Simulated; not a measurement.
# SiH₃ (doublet): one geometry, many settings at distance Si1–H4 = 1.778 Å

What do other methods and options give for SiH₃ (doublet) at this geometry, and how long do they take?

Program: an electronic-structure code, Gaussian basis. Level of theory: the settings change from run to run. These are calculated values, not measurements.

17 further runs of the same task are left out: 12 that didn't finish, 5 set aside as unsound or not needed.

### 1 The geometry

The geometry derives from a PBE0/def2-TZVP stationary point (not a proven minimum). One bond is set to the value named and the two fragments are kept rigid.

4 atoms, charge 0, spin multiplicity 2.

Atoms are counted from 1 here; the program's logs count them from 0.

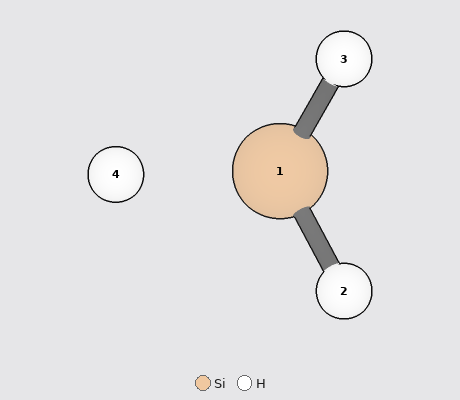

The geometry (silicon light orange, hydrogen white); atoms are numbered from 1 in the order of the file.

Coordinates:

```tsv
atom	x (Å)	y (Å)	z (Å)
Si1	0.00453	0.00779	-0.04660
H2	1.41978	0.02244	0.40625
H3	-0.71662	1.22787	0.40016
H4	-0.82928	-1.46727	0.49217
```

### 2 CCSDT/STO-3G

in.yaml reads:

```yaml
crystal:
  periodic: [false, false, false]
  atoms:
    - {symbol: Si, position_ang: [0.004526, 0.007786, -0.046604]}
    - {symbol: H, position_ang: [1.419784, 0.022441, 0.406251]}
    - {symbol: H, position_ang: [-0.716622, 1.227866, 0.400162]}
    - {symbol: H, position_ang: [-0.829278, -1.467266, 0.492169]}
basis:
  gaussian: {orbitals: STO-3G}
magnetization: {spin_polarized: true, initial_magnetization: 1}
hamiltonian: {xc: {name: PBE0}}
correlation: {method: ccsdt, electrons: valence}
scf: {lower_state_search: full}
output: {forces: true}
```

Command:

```bash
$ dft run in.yaml --threads 1 --pin off --events-out ev --progress --plain --max-ram 2393MiB
```

The program printed (excerpt; [...] marks lines left out):

```text
Functional definition: PBE0
  name "PBE0"
  cite "Adamo & Barone, J. Chem. Phys. 110, 6158 (1999) doi:10.1063/1.478522"
  cite "Perdew, Burke & Ernzerhof, Phys. Rev. Lett. 77, 3865 (1996) doi:10.1103/PhysRevLett.77.3865"
  parent pbe
[...]
182 factors; integrals over basis functions are off by at most 2.5e-8 eV
[...]
mean field -7828.36417613 eV, -287.6870772168 hartree, gradient 4.5e-6 eV, S^2 0.750594; 3 other end points of the search recorded, 0 dependent functions left out
5 core orbitals not correlated: weight in the atoms' cores, before any rotation towards them, 0.999 or more for the frozen orbitals, at most 0.000 for the correlated occupied ones
reference -7815.75319075 eV, -287.2236320524 hartree; 4, 3 occupied and 3, 4 virtual orbitals, 182 factors
second order -1.14152700 eV of doubles, -0.05368130 eV of singles
cycle   1  -1.59275986 eV  change   -4.0e-1 eV  update   5.9e-2
[...]
cycle  12  -1.87229326 eV  change   -5.5e-7 eV  update   7.0e-7
[...]
Total energy: -7817.62548401 eV, -287.2924375607 hartree
Atom 0 at     0.004526     0.007786    -0.046604 Å, force    -1.670308    -2.955618     0.933201 eV/Å
Atom 1 at     1.419784     0.022441     0.406251 Å, force    -0.789993     0.007108     0.064014 eV/Å
Atom 2 at    -0.716622     1.227866     0.400162 Å, force     0.414259    -0.672368     0.067446 eV/Å
Atom 3 at    -0.829278    -1.467266     0.492169 Å, force     2.046042     3.620878    -1.064662 eV/Å
Dipole moment:     0.021905     0.038243    -0.114725 e Å
```

It took 1.6 s on 1 thread of Arm Neoverse V1, shared host.

From the report: ⟨S²⟩ of the determinant 0.751 (pure doublet: 0.75); correlation -1.8723 eV; T1 0.013; largest double amplitude 0.12. The orbitals are Kohn-Sham ones, so correlation energy and T1 don't compare with those on Hartree-Fock orbitals.

### 3 MRCISD+Q(1,3)/cc-pVDZ

in.yaml reads:

```yaml
crystal:
  periodic: [false, false, false]
  atoms:
    - {symbol: Si, position_ang: [0.004526, 0.007786, -0.046604]}
    - {symbol: H, position_ang: [1.419784, 0.022441, 0.406251]}
    - {symbol: H, position_ang: [-0.716622, 1.227866, 0.400162]}
    - {symbol: H, position_ang: [-0.829278, -1.467266, 0.492169]}
basis:
  gaussian: {orbitals: cc-pVDZ}
magnetization: {spin_polarized: false, initial_magnetization: 1}
correlation: {method: fic_mrcisd_q, electrons: outside_noble_gas, active_space: {window: {electrons: 1, orbitals: 3}, states: [{multiplicity: 2, weights: [1, 1]}]}}
```

Launched as before.

The program printed (excerpt; [...] marks lines left out):

```text
Functional definition: HF
  name "HF"
  cite "Fock, Z. Phys. 61, 126 (1930) doi:10.1007/BF01340294"
  parent pbe
[...]
614 factors; integrals over basis functions are off by at most 1.5e-7 eV
[...]
mean field -7907.71945217 eV, -290.6033298225 hartree, gradient 1.3e-6 eV, S^2 0.750000; 0 other end points of the search recorded, 0 dependent functions left out
reference -7907.71945217 eV, -290.6033298225 hartree; 9, 8 occupied and 24, 25 virtual orbitals, 614 factors
state -7907.60024583 eV, -290.5989490702 hartree
state -7902.24893947 eV, -290.4022921886 hartree
contracted CI cycle   1: correlation 0.00000000 eV, 0.0000000000 hartree, residual 1.33e1 eV
contracted CI cycle   2: correlation -3.22327854 eV, -0.1184533015 hartree, residual 2.06e0 eV
contracted CI cycle   3: correlation -3.32686930 eV, -0.1222601918 hartree, residual 5.97e-1 eV
contracted CI cycle   4: correlation -3.33521784 eV, -0.1225669951 hartree, residual 1.57e-1 eV
[...]
contracted CI cycle   3: correlation -3.64009228 eV, -0.1337709239 hartree, residual 7.49e-1 eV
contracted CI cycle   4: correlation -3.65838277 eV, -0.1344430869 hartree, residual 3.20e-1 eV
contracted CI cycle   5: correlation -3.66171858 eV, -0.1345656757 hartree, residual 1.43e-1 eV
contracted CI cycle   6: correlation -3.66239624 eV, -0.1345905795 hartree, residual 6.07e-2 eV
contracted CI cycle   7: correlation -3.66249304 eV, -0.1345941366 hartree, residual 2.03e-2 eV
contracted CI cycle   8: correlation -3.66250390 eV, -0.1345945359 hartree, residual 7.71e-3 eV
contracted CI cycle   9: correlation -3.66250589 eV, -0.1345946090 hartree, residual 3.75e-3 eV
contracted CI cycle  10: correlation -3.66250652 eV, -0.1345946319 hartree, residual 2.34e-3 eV
contracted CI cycle  11: correlation -3.66250672 eV, -0.1345946395 hartree, residual 1.18e-3 eV
state -7902.24893947 eV, -290.4022921886 hartree; corrected -7906.36529794 eV, -290.5535655725 hartree
WARN: 1 active orbitals are nearly empty or full. The corrections depend on them more than the energy does, and are more stable in an active space without them
Total energy: -7908.78114857 eV, -290.6423464456 hartree
```

Wall time 1.4 s (1 thread of Arm Neoverse V1, shared host).

From the report: 2 determinants; active occupations (of the averaged states) 0.50, 0.50, 0.00. The report marks this result as in doubt.

### 4 CCSD/def2-TZVP

in.yaml reads:

```yaml
crystal:
  periodic: [false, false, false]
  atoms:
    - {symbol: Si, position_ang: [0.004526, 0.007786, -0.046604]}
    - {symbol: H, position_ang: [1.419784, 0.022441, 0.406251]}
    - {symbol: H, position_ang: [-0.716622, 1.227866, 0.400162]}
    - {symbol: H, position_ang: [-0.829278, -1.467266, 0.492169]}
basis:
  gaussian: {orbitals: def2-TZVP, fitting: {mean_field: def2-universal-jkfit}}
magnetization: {spin_polarized: true, initial_magnetization: 1}
hamiltonian: {xc: {name: B3LYP}}
correlation: {method: ccsd, electrons: all, diis_vectors: 4}
output: {forces: true}
```

The command is unchanged.

The program printed (excerpt; [...] marks lines left out):

```text
Functional definition: B3LYP
  name "B3LYP"
  cite "Stephens, Devlin, Chabalowski & Frisch, J. Phys. Chem. 98, 11623 (1994) doi:10.1021/j100096a001"
  cite "Becke, Phys. Rev. A 38, 3098 (1988) doi:10.1103/PhysRevA.38.3098"
  cite "Lee, Yang & Parr, Phys. Rev. B 37, 785 (1988) doi:10.1103/PhysRevB.37.785"
  cite "Vosko, Wilk & Nusair, Can. J. Phys. 58, 1200 (1980) doi:10.1139/p80-159"
[...]
182 factors; integrals over basis functions are off by at most 9.1e-1 eV
[...]
mean field -7925.14877053 eV, -291.2438454582 hartree, gradient 3.7e-6 eV, S^2 0.751825; 0 other end points of the search recorded, 0 dependent functions left out
reference -7907.69327200 eV, -290.6023677191 hartree; 9, 8 occupied and 46, 47 virtual orbitals, 182 factors
second order -5.94996194 eV of doubles, -0.27273091 eV of singles
cycle   1  -6.65311739 eV  change   -4.3e-1 eV  update   5.3e-2
[...]
cycle  12  -6.85637400 eV  change    2.1e-7 eV  update   1.3e-6
[...]
Total energy: -7914.54964600 eV, -290.8543348161 hartree
Atom 0 at     0.004526     0.007786    -0.046604 Å, force    -1.258116    -2.225659     0.818335 eV/Å
Atom 1 at     1.419784     0.022441     0.406251 Å, force    -0.179382    -0.041163     0.002352 eV/Å
Atom 2 at    -0.716622     1.227866     0.400162 Å, force     0.057503    -0.174820     0.003027 eV/Å
Atom 3 at    -0.829278    -1.467266     0.492169 Å, force     1.379995     2.441642    -0.823713 eV/Å
Dipole moment:     0.039408     0.069734    -0.021812 e Å
```

Wall time 8 s (1 thread of Arm Neoverse V1, shared host).

From the report: ⟨S²⟩ of the determinant 0.752 (pure doublet: 0.75); correlation -6.8564 eV; T1 0.010; largest double amplitude 0.06. The orbitals are Kohn-Sham ones, so correlation energy and T1 don't compare with those on Hartree-Fock orbitals.

### 5 The runs in one table

 † marks a result that the program doubts.

```tsv
level	correlated	functions	energy (eV)	time
CCSDT/STO-3G (on PBE0 orbitals)	valence	12	-7817.6255	1.6 s
MRCISD+Q(1,3)/cc-pVDZ (mean of several states) †	outside noble gas	33	-7908.7811	1.4 s
CCSD/def2-TZVP (on B3LYP orbitals)	all	55	-7914.5496	8 s
```

### 6 What came out

| quantity | value |
| --- | --- |
| runs | 3 |
| quickest | MRCISD+Q(1,3)/cc-pVDZ (mean of several states) †, 1.4 s |
| slowest | CCSD/def2-TZVP (on B3LYP orbitals), 8 s |

**Reading.** Total energies in different bases, with other cores or another treatment of relativity can't be set against each other. CCSD/def2-TZVP (on B3LYP orbitals) took 6 times as long as MRCISD+Q(1,3)/cc-pVDZ (mean of several states) †; the jobs differ in more than the method.
